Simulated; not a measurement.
# PHO (triplet): PBE, BLYP, r2SCAN, B97M-V, PBE0, B3LYP over vertical spin and charge gaps, def2-QZVPP

How well do these functionals follow the top wave-function level for PHO (triplet) over vertical spin and charge gaps?

Method: def2-QZVPP, all electrons in the functionals; program: unnamed code, Gaussian basis.

The runs, in order: PBE, BLYP, r2SCAN, B97M-V, PBE0, B3LYP, at charge 0, triplet; charge 0, singlet; charge 0, quintet; charge 1, doublet; charge 1, quartet.

2 further runs of the same task are left out: 2 set aside as unsound or not needed.

## (1) What is computed

The geometry is a PBE0/def2-TZVP stationary point (not a proven minimum).

3 atoms, charge 0, spin multiplicity 3.

Atoms are counted from 1 here; the program's logs count them from 0.

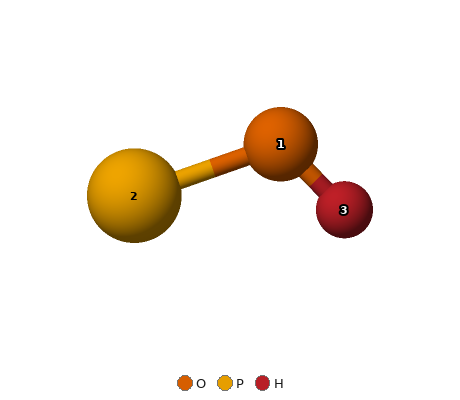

The structure; oxygen orange, phosphorus amber, hydrogen red; atoms are numbered from 1 in the order of the file.

No dispersion term is added; B97M-V holds VV10 nonlocal correlation. B3LYP takes the VWN-RPA correlation.

The geometry shown and the zero of energy belong to the point charge 0, triplet. The yardstick, UCCSD(T), and other wave-function levels (R restricted, U unrestricted, valence and pair active spaces) come from earlier runs.

## (2) PBE, charge 0, triplet

The input, in.yaml:

```yaml
crystal:
  periodic: [false, false, false]
  atoms:
    - {symbol: O, position_ang: [0.000000, -0.101812, 1.041721]}
    - {symbol: P, position_ang: [0.000000, 0.028618, -0.587387]}
    - {symbol: H, position_ang: [0.000000, 0.736686, 1.514642]}
basis:
  gaussian: {orbitals: "def2-QZVPP.json"}
magnetization: {spin_polarized: true, initial_magnetization: 2}
hamiltonian: {xc: {name: PBE}}
output: {orbitals: {seedname: orbitals}}
```

The run is started by

```bash
$ dft run in.yaml --threads 1 --pin off --events-out ev --progress --plain --max-ram 2393MiB
```

The program printed (excerpt; [...] marks lines left out):

```text
Functional definition: PBE
  name "PBE"
  cite "Perdew, Burke & Ernzerhof, Phys. Rev. Lett. 77, 3865 (1996) doi:10.1103/PhysRevLett.77.3865"
  parent pbe
[...]
586 factors; their error is unknown
[...]
mean field -11345.94734222 eV, -416.9558742673 hartree, gradient 1.7e-5 eV, S^2 2.005307; 0 other end points of the search recorded, 0 dependent functions left out
reference -11345.94737362 eV, -416.9558754212 hartree; 13, 11 occupied and 144, 146 virtual orbitals, 586 factors
Total energy: -11345.94737362 eV, -416.9558754212 hartree
```

It took 2.8 s on 1 thread of Arm Neoverse V1, shared host.

From the report: ⟨S²⟩ of the determinant 2.005 (pure triplet: 2.00).

## (3) PBE, charge 0, singlet

Changes to in.yaml since step 2:

```diff
@@ -8,3 +8,3 @@
   gaussian: {orbitals: "def2-QZVPP.json"}
-magnetization: {spin_polarized: true, initial_magnetization: 2}
+magnetization: {spin_polarized: true, initial_magnetization: 0}
 hamiltonian: {xc: {name: PBE}}
```

Same command.

The program printed (excerpt; [...] marks lines left out):

```text
Functional definition: PBE
  name "PBE"
  cite "Perdew, Burke & Ernzerhof, Phys. Rev. Lett. 77, 3865 (1996) doi:10.1103/PhysRevLett.77.3865"
  parent pbe
[...]
586 factors; their error is unknown
[...]
mean field -11345.71167622 eV, -416.9472137014 hartree, gradient 5.9e-6 eV, S^2 0.957391; 10 other end points of the search recorded, 0 dependent functions left out
reference -11345.71170581 eV, -416.9472147889 hartree; 12, 12 occupied and 145, 145 virtual orbitals, 586 factors
Total energy: -11345.71170581 eV, -416.9472147889 hartree
```

It took 22 s on 1 thread of Arm Neoverse V1, shared host; peak memory 0.29 GiB.

From the report: ⟨S²⟩ of the determinant 0.957 (pure singlet: 0.00). The determinant is far from a pure spin state, so its energy mixes those of several spin states (harmless only where they are near-degenerate, as at dissociation).

From charge 0, triplet: +22.7 kJ/mol.

## (4) PBE, charge 0, quintet

Changes to in.yaml since step 3:

```diff
@@ -8,3 +8,3 @@
   gaussian: {orbitals: "def2-QZVPP.json"}
-magnetization: {spin_polarized: true, initial_magnetization: 0}
+magnetization: {spin_polarized: true, initial_magnetization: 4}
 hamiltonian: {xc: {name: PBE}}
```

The command is unchanged.

The program printed (excerpt; [...] marks lines left out):

```text
Functional definition: PBE
  name "PBE"
  cite "Perdew, Burke & Ernzerhof, Phys. Rev. Lett. 77, 3865 (1996) doi:10.1103/PhysRevLett.77.3865"
  parent pbe
[...]
586 factors; their error is unknown
[...]
mean field -11339.10092114 eV, -416.7042729332 hartree, gradient 1.5e-5 eV, S^2 6.002420; 4 other end points of the search recorded, 0 dependent functions left out
reference -11339.10095574 eV, -416.7042742049 hartree; 14, 10 occupied and 143, 147 virtual orbitals, 586 factors
Total energy: -11339.10095574 eV, -416.7042742049 hartree
```

Wall time 6 s (1 thread of Arm Neoverse V1, shared host).

From the report: ⟨S²⟩ of the determinant 6.002 (pure quintet: 6.00).

From charge 0, triplet: +660.6 kJ/mol.

## (5) PBE, charge 1, doublet

Changes to in.yaml since step 4:

```diff
@@ -8,3 +8,4 @@
   gaussian: {orbitals: "def2-QZVPP.json"}
-magnetization: {spin_polarized: true, initial_magnetization: 4}
+total_charge: 1
+magnetization: {spin_polarized: true, initial_magnetization: 1}
 hamiltonian: {xc: {name: PBE}}
```

Same command.

The program printed (excerpt; [...] marks lines left out):

```text
Functional definition: PBE
  name "PBE"
  cite "Perdew, Burke & Ernzerhof, Phys. Rev. Lett. 77, 3865 (1996) doi:10.1103/PhysRevLett.77.3865"
  parent pbe
[...]
586 factors; their error is unknown
[...]
mean field -11337.37195035 eV, -416.6407344285 hartree, gradient 8.2e-6 eV, S^2 0.755676; 4 other end points of the search recorded, 0 dependent functions left out
reference -11337.37198153 eV, -416.6407355745 hartree; 12, 11 occupied and 145, 146 virtual orbitals, 586 factors
Total energy: -11337.37198153 eV, -416.6407355745 hartree
```

Wall time 7 s (1 thread of Arm Neoverse V1, shared host).

From the report: ⟨S²⟩ of the determinant 0.756 (pure doublet: 0.75).

From charge 0, triplet: +827.4 kJ/mol.

## (6) PBE, charge 1, quartet

Changes to in.yaml since step 5:

```diff
@@ -9,3 +9,3 @@
 total_charge: 1
-magnetization: {spin_polarized: true, initial_magnetization: 1}
+magnetization: {spin_polarized: true, initial_magnetization: 3}
 hamiltonian: {xc: {name: PBE}}
```

Same command.

The program printed (excerpt; [...] marks lines left out):

```text
Functional definition: PBE
  name "PBE"
  cite "Perdew, Burke & Ernzerhof, Phys. Rev. Lett. 77, 3865 (1996) doi:10.1103/PhysRevLett.77.3865"
  parent pbe
[...]
586 factors; their error is unknown
[...]
mean field -11333.32147722 eV, -416.4918822867 hartree, gradient 2.8e-5 eV, S^2 3.752834; 4 other end points of the search recorded, 0 dependent functions left out
reference -11333.32151182 eV, -416.4918835582 hartree; 13, 10 occupied and 144, 147 virtual orbitals, 586 factors
Total energy: -11333.32151182 eV, -416.4918835582 hartree
```

Run time: 6.5 s. Hardware: 1 thread of Arm Neoverse V1, shared host.

From the report: ⟨S²⟩ of the determinant 3.753 (pure quartet: 3.75).

From charge 0, triplet: +1218.2 kJ/mol.

## (7) BLYP, charge 0, triplet

The input, in.yaml:

```yaml
crystal:
  periodic: [false, false, false]
  atoms:
    - {symbol: O, position_ang: [0.000000, -0.101812, 1.041721]}
    - {symbol: P, position_ang: [0.000000, 0.028618, -0.587387]}
    - {symbol: H, position_ang: [0.000000, 0.736686, 1.514642]}
basis:
  gaussian: {orbitals: "def2-QZVPP.json"}
magnetization: {spin_polarized: true, initial_magnetization: 2}
hamiltonian: {xc: {name: BLYP}}
```

Launched as before.

The program printed (excerpt; [...] marks lines left out):

```text
Functional definition: BLYP
  name "BLYP"
  cite "Becke, Phys. Rev. A 38, 3098 (1988) doi:10.1103/PhysRevA.38.3098"
  cite "Lee, Yang & Parr, Phys. Rev. B 37, 785 (1988) doi:10.1103/PhysRevB.37.785"
[...]
586 factors; their error is unknown
[...]
mean field -11352.23058415 eV, -417.1867791492 hartree, gradient 2.0e-5 eV, S^2 2.004279; 0 other end points of the search recorded, 0 dependent functions left out
reference -11352.23082055 eV, -417.1867878369 hartree; 13, 11 occupied and 144, 146 virtual orbitals, 586 factors
Total energy: -11352.23082055 eV, -417.1867878369 hartree
```

Run time: 3 s. Hardware: 1 thread of Arm Neoverse V1, shared host.

From the report: ⟨S²⟩ of the determinant 2.004 (pure triplet: 2.00).

## (8) BLYP, charge 0, singlet

Changes to in.yaml since step 7:

```diff
@@ -8,3 +8,3 @@
   gaussian: {orbitals: "def2-QZVPP.json"}
-magnetization: {spin_polarized: true, initial_magnetization: 2}
+magnetization: {spin_polarized: true, initial_magnetization: 0}
 hamiltonian: {xc: {name: BLYP}}
```

Same command.

The program printed (excerpt; [...] marks lines left out):

```text
Functional definition: BLYP
  name "BLYP"
  cite "Becke, Phys. Rev. A 38, 3098 (1988) doi:10.1103/PhysRevA.38.3098"
  cite "Lee, Yang & Parr, Phys. Rev. B 37, 785 (1988) doi:10.1103/PhysRevB.37.785"
[...]
586 factors; their error is unknown
[...]
mean field -11352.04953368 eV, -417.1801256672 hartree, gradient 9.7e-6 eV, S^2 0.947198; 11 other end points of the search recorded, 0 dependent functions left out
reference -11352.04976864 eV, -417.1801343018 hartree; 12, 12 occupied and 145, 145 virtual orbitals, 586 factors
Total energy: -11352.04976864 eV, -417.1801343018 hartree
```

Wall time 24 s (1 thread of Arm Neoverse V1, shared host); peak memory 0.28 GiB.

From the report: ⟨S²⟩ of the determinant 0.947 (pure singlet: 0.00). The determinant is far from a pure spin state, so its energy mixes those of several spin states (harmless only where they are near-degenerate, as at dissociation).

From charge 0, triplet: +17.5 kJ/mol.

## (9) BLYP, charge 0, quintet

Changes to in.yaml since step 8:

```diff
@@ -8,3 +8,3 @@
   gaussian: {orbitals: "def2-QZVPP.json"}
-magnetization: {spin_polarized: true, initial_magnetization: 0}
+magnetization: {spin_polarized: true, initial_magnetization: 4}
 hamiltonian: {xc: {name: BLYP}}
```

Same command.

The program printed (excerpt; [...] marks lines left out):

```text
Functional definition: BLYP
  name "BLYP"
  cite "Becke, Phys. Rev. A 38, 3098 (1988) doi:10.1103/PhysRevA.38.3098"
  cite "Lee, Yang & Parr, Phys. Rev. B 37, 785 (1988) doi:10.1103/PhysRevB.37.785"
[...]
586 factors; their error is unknown
[...]
mean field -11345.13756957 eV, -416.9261156713 hartree, gradient 1.8e-5 eV, S^2 6.002662; 5 other end points of the search recorded, 0 dependent functions left out
reference -11345.13781921 eV, -416.9261248454 hartree; 14, 10 occupied and 143, 147 virtual orbitals, 586 factors
Total energy: -11345.13781921 eV, -416.9261248454 hartree
```

Run time: 8.5 s. Hardware: 1 thread of Arm Neoverse V1, shared host.

From the report: ⟨S²⟩ of the determinant 6.003 (pure quintet: 6.00).

From charge 0, triplet: +684.4 kJ/mol.

## (10) BLYP, charge 1, doublet

Changes to in.yaml since step 9:

```diff
@@ -8,3 +8,4 @@
   gaussian: {orbitals: "def2-QZVPP.json"}
-magnetization: {spin_polarized: true, initial_magnetization: 4}
+total_charge: 1
+magnetization: {spin_polarized: true, initial_magnetization: 1}
 hamiltonian: {xc: {name: BLYP}}
```

Launched as before.

The program printed (excerpt; [...] marks lines left out):

```text
Functional definition: BLYP
  name "BLYP"
  cite "Becke, Phys. Rev. A 38, 3098 (1988) doi:10.1103/PhysRevA.38.3098"
  cite "Lee, Yang & Parr, Phys. Rev. B 37, 785 (1988) doi:10.1103/PhysRevB.37.785"
[...]
586 factors; their error is unknown
[...]
mean field -11343.85389516 eV, -416.8789415069 hartree, gradient 1.3e-5 eV, S^2 0.754263; 4 other end points of the search recorded, 0 dependent functions left out
reference -11343.85413144 eV, -416.8789501901 hartree; 12, 11 occupied and 145, 146 virtual orbitals, 586 factors
Total energy: -11343.85413144 eV, -416.8789501901 hartree
```

Run time: 7 s. Hardware: 1 thread of Arm Neoverse V1, shared host.

From the report: ⟨S²⟩ of the determinant 0.754 (pure doublet: 0.75).

From charge 0, triplet: +808.2 kJ/mol.

## (11) BLYP, charge 1, quartet

Changes to in.yaml since step 10:

```diff
@@ -9,3 +9,3 @@
 total_charge: 1
-magnetization: {spin_polarized: true, initial_magnetization: 1}
+magnetization: {spin_polarized: true, initial_magnetization: 3}
 hamiltonian: {xc: {name: BLYP}}
```

Launched as before.

The program printed (excerpt; [...] marks lines left out):

```text
Functional definition: BLYP
  name "BLYP"
  cite "Becke, Phys. Rev. A 38, 3098 (1988) doi:10.1103/PhysRevA.38.3098"
  cite "Lee, Yang & Parr, Phys. Rev. B 37, 785 (1988) doi:10.1103/PhysRevB.37.785"
[...]
586 factors; their error is unknown
[...]
mean field -11339.60860271 eV, -416.7229298870 hartree, gradient 3.5e-6 eV, S^2 3.752808; 4 other end points of the search recorded, 0 dependent functions left out
reference -11339.60884223 eV, -416.7229386890 hartree; 13, 10 occupied and 144, 147 virtual orbitals, 586 factors
Total energy: -11339.60884223 eV, -416.7229386890 hartree
```

Wall time 7.5 s (1 thread of Arm Neoverse V1, shared host).

From the report: ⟨S²⟩ of the determinant 3.753 (pure quartet: 3.75).

From charge 0, triplet: +1217.8 kJ/mol.

## (12) r2SCAN, charge 0, triplet

Changes to in.yaml since step 11:

```diff
@@ -8,4 +8,3 @@
   gaussian: {orbitals: "def2-QZVPP.json"}
-total_charge: 1
-magnetization: {spin_polarized: true, initial_magnetization: 3}
-hamiltonian: {xc: {name: BLYP}}
+magnetization: {spin_polarized: true, initial_magnetization: 2}
+hamiltonian: {xc: {name: r2SCAN}}
```

Same command.

The program printed (excerpt; [...] marks lines left out):

```text
Functional definition: r2SCAN
  name "r2SCAN"
  cite "Furness, Kaplan, Ning, Perdew & Sun, J. Phys. Chem. Lett. 11, 8208 (2020) doi:10.1021/acs.jpclett.0c02405"
  cite "Furness, Kaplan, Ning, Perdew & Sun, J. Phys. Chem. Lett. 11, 9248 (2020) doi:10.1021/acs.jpclett.0c03077"
  parent r2scan
[...]
586 factors; their error is unknown
[...]
mean field -11350.62655367 eV, -417.1278321164 hartree, gradient 1.9e-5 eV, S^2 2.013959; 0 other end points of the search recorded, 0 dependent functions left out
reference -11350.62656464 eV, -417.1278325196 hartree; 13, 11 occupied and 144, 146 virtual orbitals, 586 factors
Total energy: -11350.62656464 eV, -417.1278325196 hartree
```

Wall time 6 s (1 thread of Arm Neoverse V1, shared host).

From the report: ⟨S²⟩ of the determinant 2.014 (pure triplet: 2.00).

## (13) r2SCAN, charge 0, singlet

Changes to in.yaml since step 12:

```diff
@@ -8,3 +8,3 @@
   gaussian: {orbitals: "def2-QZVPP.json"}
-magnetization: {spin_polarized: true, initial_magnetization: 2}
+magnetization: {spin_polarized: true, initial_magnetization: 0}
 hamiltonian: {xc: {name: r2SCAN}}
```

Launched as before.

The program printed (excerpt; [...] marks lines left out):

```text
Functional definition: r2SCAN
  name "r2SCAN"
  cite "Furness, Kaplan, Ning, Perdew & Sun, J. Phys. Chem. Lett. 11, 8208 (2020) doi:10.1021/acs.jpclett.0c02405"
  cite "Furness, Kaplan, Ning, Perdew & Sun, J. Phys. Chem. Lett. 11, 9248 (2020) doi:10.1021/acs.jpclett.0c03077"
  parent r2scan
[...]
586 factors; their error is unknown
[...]
mean field -11350.36697609 eV, -417.1182928161 hartree, gradient 8.9e-6 eV, S^2 0.988916; 8 other end points of the search recorded, 0 dependent functions left out
reference -11350.36698693 eV, -417.1182932145 hartree; 12, 12 occupied and 145, 145 virtual orbitals, 586 factors
Total energy: -11350.36698693 eV, -417.1182932145 hartree
```

Wall time 47 s (1 thread of Arm Neoverse V1, shared host); peak memory 0.29 GiB.

From the report: ⟨S²⟩ of the determinant 0.989 (pure singlet: 0.00). The determinant is far from a pure spin state, so its energy mixes those of several spin states (harmless only where they are near-degenerate, as at dissociation).

From charge 0, triplet: +25.0 kJ/mol.

## (14) r2SCAN, charge 0, quintet

Changes to in.yaml since step 13:

```diff
@@ -8,3 +8,3 @@
   gaussian: {orbitals: "def2-QZVPP.json"}
-magnetization: {spin_polarized: true, initial_magnetization: 0}
+magnetization: {spin_polarized: true, initial_magnetization: 4}
 hamiltonian: {xc: {name: r2SCAN}}
```

Launched as before.

The program printed (excerpt; [...] marks lines left out):

```text
Functional definition: r2SCAN
  name "r2SCAN"
  cite "Furness, Kaplan, Ning, Perdew & Sun, J. Phys. Chem. Lett. 11, 8208 (2020) doi:10.1021/acs.jpclett.0c02405"
  cite "Furness, Kaplan, Ning, Perdew & Sun, J. Phys. Chem. Lett. 11, 9248 (2020) doi:10.1021/acs.jpclett.0c03077"
  parent r2scan
[...]
586 factors; their error is unknown
[...]
mean field -11343.89277626 eV, -416.8803703610 hartree, gradient 3.4e-5 eV, S^2 6.005770; 4 other end points of the search recorded, 0 dependent functions left out
reference -11343.89278918 eV, -416.8803708358 hartree; 14, 10 occupied and 143, 147 virtual orbitals, 586 factors
Total energy: -11343.89278918 eV, -416.8803708358 hartree
```

It took 16 s on 1 thread of Arm Neoverse V1, shared host; peak memory 0.25 GiB.

From the report: ⟨S²⟩ of the determinant 6.006 (pure quintet: 6.00).

From charge 0, triplet: +649.7 kJ/mol.

## (15) r2SCAN, charge 1, doublet

Changes to in.yaml since step 14:

```diff
@@ -8,3 +8,4 @@
   gaussian: {orbitals: "def2-QZVPP.json"}
-magnetization: {spin_polarized: true, initial_magnetization: 4}
+total_charge: 1
+magnetization: {spin_polarized: true, initial_magnetization: 1}
 hamiltonian: {xc: {name: r2SCAN}}
```

Same command.

The program printed (excerpt; [...] marks lines left out):

```text
Functional definition: r2SCAN
  name "r2SCAN"
  cite "Furness, Kaplan, Ning, Perdew & Sun, J. Phys. Chem. Lett. 11, 8208 (2020) doi:10.1021/acs.jpclett.0c02405"
  cite "Furness, Kaplan, Ning, Perdew & Sun, J. Phys. Chem. Lett. 11, 9248 (2020) doi:10.1021/acs.jpclett.0c03077"
  parent r2scan
[...]
586 factors; their error is unknown
[...]
mean field -11341.85278421 eV, -416.8054020356 hartree, gradient 2.8e-5 eV, S^2 0.759897; 4 other end points of the search recorded, 0 dependent functions left out
reference -11341.85279511 eV, -416.8054024362 hartree; 12, 11 occupied and 145, 146 virtual orbitals, 586 factors
Total energy: -11341.85279511 eV, -416.8054024362 hartree
```

Run time: 15 s. Hardware: 1 thread of Arm Neoverse V1, shared host; peak memory 0.26 GiB.

From the report: ⟨S²⟩ of the determinant 0.760 (pure doublet: 0.75).

From charge 0, triplet: +846.5 kJ/mol.

## (16) r2SCAN, charge 1, quartet

Changes to in.yaml since step 15:

```diff
@@ -9,3 +9,3 @@
 total_charge: 1
-magnetization: {spin_polarized: true, initial_magnetization: 1}
+magnetization: {spin_polarized: true, initial_magnetization: 3}
 hamiltonian: {xc: {name: r2SCAN}}
```

Launched as before.

The program printed (excerpt; [...] marks lines left out):

```text
Functional definition: r2SCAN
  name "r2SCAN"
  cite "Furness, Kaplan, Ning, Perdew & Sun, J. Phys. Chem. Lett. 11, 8208 (2020) doi:10.1021/acs.jpclett.0c02405"
  cite "Furness, Kaplan, Ning, Perdew & Sun, J. Phys. Chem. Lett. 11, 9248 (2020) doi:10.1021/acs.jpclett.0c03077"
  parent r2scan
[...]
586 factors; their error is unknown
[...]
mean field -11338.09014706 eV, -416.6671276711 hartree, gradient 4.0e-5 eV, S^2 3.756604; 4 other end points of the search recorded, 0 dependent functions left out
reference -11338.09015901 eV, -416.6671281102 hartree; 13, 10 occupied and 144, 147 virtual orbitals, 586 factors
Total energy: -11338.09015901 eV, -416.6671281102 hartree
```

It took 15 s on 1 thread of Arm Neoverse V1, shared host; peak memory 0.25 GiB.

From the report: ⟨S²⟩ of the determinant 3.757 (pure quartet: 3.75).

From charge 0, triplet: +1209.6 kJ/mol.

## (17) B97M-V, charge 0, triplet

Changes to in.yaml since step 16:

```diff
@@ -8,4 +8,3 @@
   gaussian: {orbitals: "def2-QZVPP.json"}
-total_charge: 1
-magnetization: {spin_polarized: true, initial_magnetization: 3}
-hamiltonian: {xc: {name: r2SCAN}}
+magnetization: {spin_polarized: true, initial_magnetization: 2}
+hamiltonian: {xc: {name: B97M-V}}
```

Launched as before.

The program printed (excerpt; [...] marks lines left out):

```text
Functional definition: B97M-V
  name "B97M-V"
  cite "Mardirossian & Head-Gordon, J. Chem. Phys. 142, 074111 (2015) doi:10.1063/1.4907719"
  cite "Becke, J. Chem. Phys. 107, 8554 (1997) doi:10.1063/1.475007"
  cite "Vydrov & Van Voorhis, J. Chem. Phys. 133, 244103 (2010) doi:10.1063/1.3521275"
  # Of w^i u^j: cxij and so on, Table III.
[...]
  gx(w, u) = cx00 + cx01*u + cx02*u^2 + (cx10 + cx11*u)*w
[...]
  gos(w, u) = cos00 + cos01*u + cos03*u^3 + cos10*w + cos32*w^3*u^2
[...]
      + integral(e_c_pw_mod_opposite_spin*gos(b97_w_opposite, b97_u_opposite)) + vv10(b, c)
586 factors; their error is unknown
[...]
mean field -11349.07590466 eV, -417.0708468164 hartree, gradient 8.9e-5 eV, S^2 2.008676; 0 other end points of the search recorded, 0 dependent functions left out
reference -11349.07594961 eV, -417.0708484683 hartree; 13, 11 occupied and 144, 146 virtual orbitals, 586 factors
Total energy: -11349.07594961 eV, -417.0708484683 hartree
```

Wall time 10 s (1 thread of Arm Neoverse V1, shared host); peak memory 0.28 GiB.

From the report: ⟨S²⟩ of the determinant 2.009 (pure triplet: 2.00).

## (18) B97M-V, charge 0, singlet

Changes to in.yaml since step 17:

```diff
@@ -8,3 +8,3 @@
   gaussian: {orbitals: "def2-QZVPP.json"}
-magnetization: {spin_polarized: true, initial_magnetization: 2}
+magnetization: {spin_polarized: true, initial_magnetization: 0}
 hamiltonian: {xc: {name: B97M-V}}
```

Launched as before.

The program printed (excerpt; [...] marks lines left out):

```text
Functional definition: B97M-V
  name "B97M-V"
  cite "Mardirossian & Head-Gordon, J. Chem. Phys. 142, 074111 (2015) doi:10.1063/1.4907719"
  cite "Becke, J. Chem. Phys. 107, 8554 (1997) doi:10.1063/1.475007"
  cite "Vydrov & Van Voorhis, J. Chem. Phys. 133, 244103 (2010) doi:10.1063/1.3521275"
  # Of w^i u^j: cxij and so on, Table III.
[...]
  gx(w, u) = cx00 + cx01*u + cx02*u^2 + (cx10 + cx11*u)*w
[...]
  gos(w, u) = cos00 + cos01*u + cos03*u^3 + cos10*w + cos32*w^3*u^2
[...]
      + integral(e_c_pw_mod_opposite_spin*gos(b97_w_opposite, b97_u_opposite)) + vv10(b, c)
586 factors; their error is unknown
[...]
mean field -11348.73789017 eV, -417.0584250130 hartree, gradient 6.4e-6 eV, S^2 0.936248; 11 other end points of the search recorded, 0 dependent functions left out
reference -11348.73793296 eV, -417.0584265856 hartree; 12, 12 occupied and 145, 145 virtual orbitals, 586 factors
Total energy: -11348.73793296 eV, -417.0584265856 hartree
```

Wall time 79 s (1 thread of Arm Neoverse V1, shared host); peak memory 0.37 GiB.

From the report: ⟨S²⟩ of the determinant 0.936 (pure singlet: 0.00). The determinant is far from a pure spin state, so its energy mixes those of several spin states (harmless only where they are near-degenerate, as at dissociation).

From charge 0, triplet: +32.6 kJ/mol.

(Part 1 of 2 ends here.)
